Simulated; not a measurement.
# Charge state −3 of N_i (6-fold void) in Al3GaN4 (Pm), part 2 of 2

Aim: the structure, spin and electronic states of N_i (6-fold void) in Al3GaN4 (Pm) with charge −3. The model is a cell of 96 host atoms with 1 N put in.

Plane-wave PAW DFT, PBEsol and r2SCAN; relaxation and single points of a defect supercell at fixed charge in a uniform background.

So far: Set-up; Relaxing the atoms, PBEsol.

## (3) Single point on the relaxed structure

Level of this step: plane-wave PAW DFT, PBEsol; single point of a charged defect supercell on the structure relaxed with PBEsol.

The relaxed structure is kept and the sampling changed to a 2×2×2 shifted mesh. This run also reports how far each state near the gap is spread, and the spin density at the nuclei.

The sampling is now a 2×2×2 shifted mesh.

qm3_M2.point/input.yaml reads:

```yaml
crystal:
  checkpoint: "../qm3_M2.relax.run"
  host: checkpoint
total_charge: -3
basis:
  ecutwfc: 420
  xc_grid: 2
hamiltonian:
  xc: pbesol
kpoints:
  mp_grid: { grid: [2, 2, 2], shift: [0.5, 0.5, 0.5] }
magnetization:
  spin_polarized: true
  initial_magnetization: 2
  spin_locking: { lock_magnetization: hard }
scf:
  occupations: { method: fermi_dirac, width: 0.01 }
  max_iter: 100
output:
  forces: true
  eigenvalues: true
  charged_corrections:
    epsilon: [4.99, 4.79, 4.8]
    static_epsilon: [9.98, 8.63, 8.67]
    defect_position: [0.408744, 0.288057, 0.022429]
  eigenstates: { localisation: true }
  populations: true
  efg: {}
checkpoint:
  read: "../qm3_M2.relax.run"
  write: "../qm3_M2.point.run"
  compress: false
  write_wavefunctions: false
  write_every: 100000
```

On the command line:

```sh
$ dft run input.yaml --threads 4 --pin off --max-ram 14131MiB --backend cpu --events-out ev --progress --plain --runs-dir out
```

Numbers of over 12 decimals in the logs are rounded to 6 here.

The log of the run:

```text
[...]
crystal.checkpoint: the structure is that of <dir>, a `relax` run, at its step 9: its result, under pbesol at a charge of -3 e; 97 atoms read, 0 with a starting moment; crystal.structure_sha256 for this input is
[...]
Crystal: 97 atoms, lattice volume = 1026.364 Å³
Basis set: ecut = 420 eV, 20007 PW (Γ), exchange–correlation on 144×128×150 points (8 copies of the dense FFT grid, shifted against one another)
Bands: 354, of which v1, the nominal top of the filled ones, is band 256 counted from 1 (255 counted from 0)
Symmetry: 1 space group operations
[...]
k-points: 4 of 8 (time reversal used)
[...]
Stability of the state it starts from, as read at its close in the collinear treatment: not read negative (Ritz values of 1 − χ₀K, real part plus size of imaginary part, from 0.97 to 1.1, by its mixing steps under no symmetry); [...]
Starting moments: Σ|m| = 2 μB on 97 of 97 sites; this step starts from the density that it was given
[...]
iter 1 solved again at ethr=1.61e-7 eV; its pass at ethr=3.10e-3 eV (dr2=8.23e-4 eV) is discarded
[...]
SCF iter   7: F=-82428.698905 eV  HF=-82428.698905 eV  |F-HF|=1.46e-11  |Δ(HF+E_count)|=  6.55e-10  Δρ=3.52e-7 (↑2.77e-7 ↓3.52e-7)  dr2=2.58e-9  dr2_m=4.47e-10  M=2.000 μB ∫|m|=2.080 μB  ethr=4.94e-12  ⟨swp⟩=3.0  Hψ=6552  notcnv=0
SCF 1 converged in 7 iterations: F = -82428.698905 eV  dr2 = 2.58e-9
[...]
SCF converged after 7 iterations
[...]
Magnetization: 2.0000 μB (257.0000 up, 255.0000 down)
Absolute magnetization: 2.0647 μB (∫|ρ↑−ρ↓|, with the PAW one-centre terms)
[...]
Per-site moments (μB) at R_I (Å): [(0.000710624, 0.801684), (0.000777911, 0.771765), (0.00153582, 0.782817), [... 94 left out ...]
Free energy (F): -82428.698905 eV
[...]
Internal energy: -82428.698905 eV  (E = F + TS)
E sigma→0 (E₀):  -82428.698905 eV
Fermi energy:    11.176392 (↑ 12.179326, ↓ 9.830843) eV
[...]
--- Forces (eV/Å), atoms counted from 1 ---
  atom   1  Al    -0.00395766     0.00027801     0.00245917
  atom   2  Al    -0.00956107     0.00505876    -0.00058326
  [... 12 atoms left out ...]
  atom  15  N     -0.01162094    -0.01831252    -0.01360785
  [... 1 atom left out ...]
  atom  17  Al    -0.00369760    -0.00457527    -0.00017241
  [... 6 atoms left out ...]
  atom  24  N     -0.00106637     0.00564183    -0.00321469
  [... 6 atoms left out ...]
  atom  31  N      0.00848407     0.00068278    -0.00478882
  [... 22 atoms left out ...]
  atom  54  N     -0.01291962     0.00436532    -0.00456083
  [... 3 atoms left out ...]
  atom  58  Al     0.00304197     0.00298997    -0.01212328
  [... 8 atoms left out ...]
  atom  67  Al     0.00134697     0.00127897     0.00272781
  [... 6 atoms left out ...]
  atom  74  Al     0.00819671    -0.00680970    -0.00342709
  [... 22 atoms left out ...]
  atom  97  N      0.00130028     0.01086158     0.00371290
  max |Σ_I F_I| component: 3.94e-5 eV/Å
--- PAW observables at the nuclei: V_zz in 10²¹ V/m², potentials from the cell's mean, atoms counted from 1 ---
  atom   1  Al V_zz =    +2.269523   η = 0.7360   by run symmetry: allowed
            electrostatic potential = -1231.821202 V   contact ρ = 10039.182243 e/Å³   contact ρ_s (e/Å³): all electrons +0.017699, valence +0.018537
  [... 26 lines on atoms farther from the defect left out ...]
  atom  15  N  V_zz =    +2.813739   η = 0.2631   by run symmetry: allowed
[...]
atom  17  Al V_zz =    -1.708009   η = 0.6079   by run symmetry: allowed
[...]
atom  24  N  V_zz =    -1.223651   η = 0.8571   by run symmetry: allowed
[...]
atom  31  N  V_zz =    -2.249327   η = 0.6013   by run symmetry: allowed
[...]
atom  54  N  V_zz =    -1.121913   η = 0.9105   by run symmetry: allowed
[...]
atom  58  Al V_zz =    -4.146902   η = 0.3804   by run symmetry: allowed
[...]
atom  67  Al V_zz =    -4.629718   η = 0.2966   by run symmetry: allowed
[...]
atom  74  Al V_zz =    +0.844176   η = 0.2324   by run symmetry: allowed
[...]
atom  97  N  V_zz =    +8.931511   η = 0.3796   by run symmetry: allowed
[...]
F Makov-Payne    = n/a  (the rows are of the electrons' constant alone; dft place-levels tells what screens the charge)
[...]
--- Band table (eV; the first three rows and the last of 8) ---
[...]
[... further k-points left out ...]
--- Löwdin populations: 97 sites ---
  site symbol       q [e]    m [muB]
     0     Al      1.9624     0.0029
     1     Al      1.9363     0.0099
  [... 12 atoms left out ...]
    14      N      5.8499     0.0223
  [... 1 atom left out ...]
    16     Al      1.9428     0.0031
  [... 6 atoms left out ...]
    23      N      5.9210     0.0246
  [... 6 atoms left out ...]
    30      N      5.8376     0.0868
  [... 22 atoms left out ...]
    53      N      5.9252     0.2322
  [... 3 atoms left out ...]
    57     Al      1.9490    -0.0023
  [... 8 atoms left out ...]
    66     Al      1.9568    -0.0042
  [... 6 atoms left out ...]
    73     Al      1.9441     0.0003
  [... 22 atoms left out ...]
    96      N      5.8759     0.6000
  spilling = 0.005804 (of n_electrons = 512.000000)
```

It took 2.4 min on 4 threads of Intel Xeon Platinum 8488C (Sapphire Rapids), shared host; peak memory 6.9 GiB; 8.9 min of CPU time.

Under PBEsol at a 2×2×2 shifted mesh the largest force component on this structure is 0.03 eV/Å.

From eigenstates.tsv, first k-point; energies on the run's zero. The participation number counts the atoms that a state is spread over, of 97; bands count from 0.

| spin | band | energy (eV) | occupation | participation | largest share on | share |
| --- | --- | --- | --- | --- | --- | --- |
| down | 249 | 7.504 | 1.00 | 40.4 | N15 | 0.07 |
| down | 250 | 7.554 | 1.00 | 23.8 | N24 | 0.16 |
| down | 251 | 7.712 | 1.00 | 37.2 | N15 | 0.08 |
| down | 252 | 7.761 | 1.00 | 22.3 | N15 | 0.15 |
| down | 253 | 9.089 | 1.00 | 5.9 | N97 | 0.37 |
| down | 254 | 9.281 | 1.00 | 5.1 | N97 | 0.39 |
| down | 255 | 10.388 | 0.00 | 4.0 | N97 | 0.46 |
| down | 256 | 12.006 | 0.00 | 83.7 | N87 | 0.02 |
| down | 257 | 12.443 | 0.00 | 81.9 | Al34 | 0.02 |
| down | 258 | 12.727 | 0.00 | 81.6 | Ga12 | 0.03 |
| down | 259 | 12.871 | 0.00 | 90.5 | Ga12 | 0.02 |
| up | 251 | 7.683 | 1.00 | 38.4 | N15 | 0.08 |
| up | 252 | 7.736 | 1.00 | 21.4 | N15 | 0.15 |
| up | 253 | 8.889 | 1.00 | 6.2 | N97 | 0.35 |
| up | 254 | 9.072 | 1.00 | 5.5 | N97 | 0.38 |
| up | 255 | 9.369 | 1.00 | 4.1 | N97 | 0.43 |
| up | 256 | 11.950 | 1.00 | 83.4 | N87 | 0.02 |
| up | 257 | 12.386 | 0.00 | 81.2 | Al34 | 0.03 |
| up | 258 | 12.674 | 0.00 | 80.8 | Ga12 | 0.03 |
| up | 259 | 12.825 | 0.00 | 90.1 | Ga12 | 0.02 |
| up | 260 | 12.883 | 0.00 | 79.1 | Al50 | 0.02 |
| up | 261 | 12.945 | 0.00 | 79.6 | Ga92 | 0.03 |

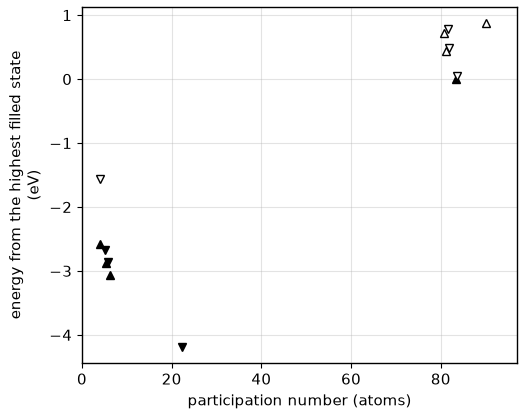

States next to the filling edge at the first k-point: energy against spread. Filled marks are occupied, open marks empty; triangles up and down are the spins.

Under PBEsol at the first k-point of a 2×2×2 shifted mesh, the highest filled state is spin up, spread over 83 of 97 atoms, and the lowest empty one, 1.56 eV below it, is spin down, spread over 4 of 97 atoms.

Löwdin populations of the atoms near the centre, and their excess over far atoms of the same element, which can also hold differences between inequivalent host sites (the log counts sites from 0):

| atom | distance from the centre (Å) | electrons | excess |
| --- | --- | --- | --- |
| N97 | 0.26 | 5.876 | -0.082 |
| Al1 | 1.79 | 1.962 | 0.024 |
| Al58 | 1.82 | 1.949 | 0.010 |
| Al67 | 1.83 | 1.957 | 0.018 |
| N15 | 2.19 | 5.850 | -0.108 |
| N54 | 2.20 | 5.925 | -0.032 |
| Al74 | 2.20 | 1.944 | 0.005 |
| N24 | 2.20 | 5.921 | -0.037 |

The largest moments in the atoms' spheres: N97 0.42, N54 0.17, N31 0.07, N56 0.02, N24 0.02, N15 0.02 μB.

Isotropic hyperfine couplings from the contact spin densities (Fermi contact term with core polarisation, no dipolar part), the largest:

| atom | isotope | distance from the centre (Å) | contact spin density (e/Å³) | A (MHz) |
| --- | --- | --- | --- | --- |
| Ga68 | 69Ga | 4.81 | 1.48 | 118.3 |
| Ga44 | 69Ga | 4.41 | 1.46 | 116.3 |
| Ga52 | 69Ga | 5.51 | 1.36 | 108.3 |
| Ga4 | 69Ga | 4.54 | 1.30 | 103.5 |
| Ga60 | 69Ga | 4.82 | 1.24 | 98.9 |
| Ga84 | 69Ga | 5.98 | 1.24 | 98.8 |
| Ga92 | 69Ga | 5.29 | 1.19 | 94.8 |
| Ga36 | 69Ga | 5.13 | 1.07 | 85.2 |
| Ga28 | 69Ga | 2.64 | 0.851 | 67.8 |
| Ga76 | 69Ga | 4.08 | 0.761 | 60.6 |

## (4) Single point, r2SCAN

r2SCAN on the same structure is run to see how far the result rests on the functional, though not on the errors that semilocal functionals share; the sampling changes too, to one point at (¼, ¼, ¼), so differences hold both changes. This run also reports how far each state near the gap is spread, and the spin density at the nuclei.

The sampling is now one point at (¼, ¼, ¼).

qm3_M2.r2scan/input.yaml reads:

```yaml
crystal:
  checkpoint: "../qm3_M2.relax.run"
  host: checkpoint
total_charge: -3
basis:
  ecutwfc: 500
  xc_grid: 2
hamiltonian:
  xc: r2scan
kpoints:
  mp_grid: { grid: [1, 1, 1], shift: [0.25, 0.25, 0.25] }
magnetization:
  spin_polarized: true
  initial_magnetization: 2
  spin_locking: { lock_magnetization: hard }
scf:
  occupations: { method: fermi_dirac, width: 0.01 }
  max_iter: 100
output:
  forces: true
  eigenvalues: true
  charged_corrections:
    epsilon: [4.99, 4.79, 4.8]
    static_epsilon: [9.98, 8.63, 8.67]
    defect_position: [0.408744, 0.288057, 0.022429]
  eigenstates: { localisation: true }
  populations: true
  efg: {}
  band_densities: [{ bands: [v1, v1] }, { bands: [c1, c1] }]
  write_density: true
  write_potential: true
  volumetric_format: npy
  elf: true
checkpoint:
  write: "../qm3_M2.r2scan.run"
  compress: false
  write_wavefunctions: false
  write_every: 100000
```

The log of the run:

```text
[...]
Warning: This run holds its total moment fixed (magnetization.spin_locking.lock_magnetization: hard) and mixes its density by anderson or broyden (scf.mixing.algorithm, typed or taken by auto). [...]
[...]
Crystal: 97 atoms, lattice volume = 1026.364 Å³
Basis set: ecut = 500 eV, 25977 PW (Γ), exchange–correlation on 150×144×160 points (8 copies of the dense FFT grid, shifted against one another)
Bands: 354, of which v1, the nominal top of the filled ones, is band 256 counted from 1 (255 counted from 0)
Symmetry: 1 space group operations
[...]
k-points: 1
[...]
Starting moments: Σ|m| = 2 μB on 2 of 97 sites
[...]
--- Band table (eV) ---
[...]
--- Löwdin populations: 97 sites ---
  site symbol       q [e]    m [muB]
     0     Al      1.8832    -0.0008
     1     Al      1.8624     0.0089
[...]
14      N      5.9216     0.0198
  [... 1 atom left out ...]
    16     Al      1.8683    -0.0010
[...]
23      N      5.9930     0.0234
[...]
30      N      5.9108     0.0849
[...]
53      N      6.0011     0.2233
  [... 3 atoms left out ...]
    57     Al      1.8742    -0.0074
  [... 8 atoms left out ...]
    66     Al      1.8816    -0.0102
  [... 6 atoms left out ...]
    73     Al      1.8666    -0.0030
  [... 22 atoms left out ...]
    96      N      5.9151     0.6658
  spilling = 0.006252 (of n_electrons = 512.000000)
--- Band densities, each state counted as filled ---
  window                                       electrons  max residual (eV)  cut levels
  bands: [v1, v1]                    1.000000 + 1.000000             1.2e-4           0
  bands: [c1, c1]                    1.000000 + 1.000000             2.0e-4           0
[key lines of the parts left out:]
SCF converged after 14 iterations
Magnetization: 2.0000 μB (257.0000 up, 255.0000 down)
Free energy (F): -83887.494845 eV
Fermi energy:    11.717398 (↑ 12.691339, ↓ 10.107270) eV
```

Run time: 83 s. Hardware: 4 threads; peak memory 4.8 GiB.

Under r2SCAN at one point at (¼, ¼, ¼) the largest force component on this structure is 0.19 eV/Å, so it isn't at rest in these settings.

Under r2SCAN at one point at (¼, ¼, ¼), the highest filled state is spin up, spread over 83 of 97 atoms, and the lowest empty one, 1.40 eV below it, is spin down, spread over 4 of 97 atoms.

The largest moments in the atoms' spheres: N97 0.47, N54 0.17, N31 0.08, N56 0.02, N24 0.02, N87 0.02 μB.

Isotropic hyperfine couplings from the contact spin densities (Fermi contact term with core polarisation, no dipolar part), the largest:

| atom | isotope | distance from the centre (Å) | contact spin density (e/Å³) | A (MHz) |
| --- | --- | --- | --- | --- |
| Ga68 | 69Ga | 4.81 | 1.74 | 138.6 |
| Ga52 | 69Ga | 5.51 | 1.67 | 132.9 |
| Ga4 | 69Ga | 4.54 | 1.57 | 125.3 |
| Ga44 | 69Ga | 4.41 | 1.54 | 122.4 |
| Ga60 | 69Ga | 4.82 | 1.46 | 116.3 |

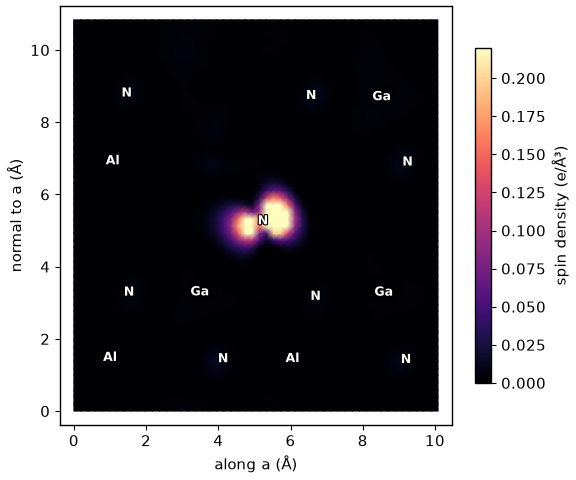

Spin density in the ac plane at fractional y = 0.288, through the centre, with atoms of Al and N and Ga within 0.45 Å of it.

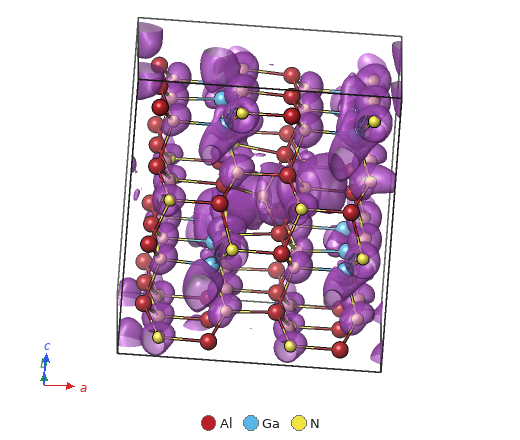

Surface of spin density = 0.0031 e/Å³, which holds about 70 % of the integral of its size.

From the caveats of place-levels on the PBEsol run of this state at a 2×2×2 shifted mesh, each cut to its opening words:

- charge −3 (2 μB): it parts from the run at its places by a charge that spreads by about 2.2 Å along one vector (1.6 Å or more is wide), by its potential at epsilon [4.99, 4.79, [...]
- charge −3 (2 μB): its displacements don't fall off away from the defect: farther atoms stand 0.036 Å off the host's places
- charge −3 (2 μB): its moments are held at its close (magnetization.spin_locking), by a field of 0.795 eV a Bohr magneton, and its energy and levels are of the state that this [...]

## (5) What came out

- charge: −3
- total moment: 2.00 μB, locked in the input
- energy over the lowest state of this charge, uncorrected: 2.33 eV
- energy gained in the first finished relaxation of this state as set up: 7.45 eV, from the start as set up
- largest displacement from the places given at the start (PBEsol): 0.35 Å
- neighbours of N97 (PBEsol): Al 1.82, Al 1.83, Al 1.94, Al 2.03, N 2.25, N 2.32, N 2.33 Å
- highest filled state at the first k-point (PBEsol, 2×2×2 shifted mesh): spin up, spread over 83 of 97 atoms
- lowest empty state at the first k-point (PBEsol, 2×2×2 shifted mesh): 1.56 eV below it, spin down, spread over 4 of 97 atoms
- largest moment in an atom's sphere (PBEsol, 2×2×2 shifted mesh): 0.42 μB on N97
- largest contact hyperfine coupling (PBEsol, 2×2×2 shifted mesh): 118 MHz (69Ga, Ga68)
- highest filled state at the first k-point (r2SCAN, one point at (¼, ¼, ¼)): spin up, spread over 83 of 97 atoms
- lowest empty state at the first k-point (r2SCAN, one point at (¼, ¼, ¼)): 1.40 eV below it, spin down, spread over 4 of 97 atoms
- largest moment in an atom's sphere (r2SCAN, one point at (¼, ¼, ¼)): 0.47 μB on N97

In words: At charge −3 the cell relaxes by 7.45 eV from its start (a figure that depends in part on that start) in its first finished relaxation; after the last one (PBEsol) atoms stand up to 0.35 Å from the places given at the start; at the first k-point (PBEsol, 2×2×2 shifted mesh) the highest filled state is spread over 83 of 97 atoms and the lowest empty one lies 1.56 eV below it. place-levels (PBEsol) holds charge −3 at 0 μB (lowest) and 2 μB (2.11 eV over the lowest), and puts (−2/−3) at 2.91 eV (no change of the lowest state) above the valence top, with a gap of 3.48 eV. Another run of this charge, with another spin or start, lies 2.33 eV lower under PBEsol at a 2×2×2 shifted mesh, so this is not the ground state. The energy fell by 7.449 eV from the randomly displaced start; against the sites as typed, N24 ends farthest off, by 0.35 Å, once the mean shift is taken out. Limits (PBEsol results): PBEsol makes the gap too small and tends to spread out bound carriers.

[Logs are printed without paths, hosts, clocks, repeated set-up lines and the standing remarks that a program may print on its own settings, such as how far it seeks lower states.]

[Hosts, paths, dates, database ids (printed as entryN), source tags and the programs' standing remarks are cut or masked in the printed files.]

[A defect's name tells the site on which it was built; relaxed atoms can leave that site.]

[For some hosts the program warned that the k-mesh of the response run may be too coarse for force constants and the static dielectric constant; such warnings are not shown here.]
